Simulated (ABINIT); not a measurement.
# HgS: crystal structure

Metacinnabar (HgS) in the cubic space group F4̄3m, a = 5.885 Å. The picture shows the structure after relaxing cell and atoms with PBEsol in ABINIT.

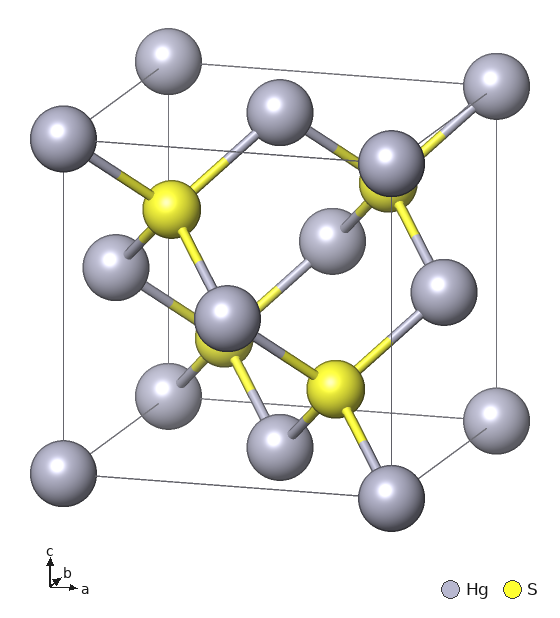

The picture shows more atoms than one cell owns: a corner is shared by eight cells, an edge by four and a face by two. That gives:

| element | place | drawn | share of each | atoms |
| --- | --- | --- | --- | --- |
| Hg | at a corner | 8 | 1/8 | 1 |
| Hg | on a face | 6 | 1/2 | 3 |
| S | inside | 4 | 1 | 4 |

So the cell holds 4 Hg and 4 S, which is four formula units of HgS.

Its volume is 203.79 Å³ and the atoms in it weigh 930.61 u, so the density is 930.61 × 1.6605 / 203.79 = 7.58 g/cm³.

Cost of the run (ABINIT, relax cell and atoms, PBEsol, HgS, 2 atoms, k-mesh 8×8×8, cutoff 544.2 eV): 2.2 min of wall time on 8 MPI ranks of Intel Xeon at 2.50GHz (Skylake/Cascade Lake), shared host.
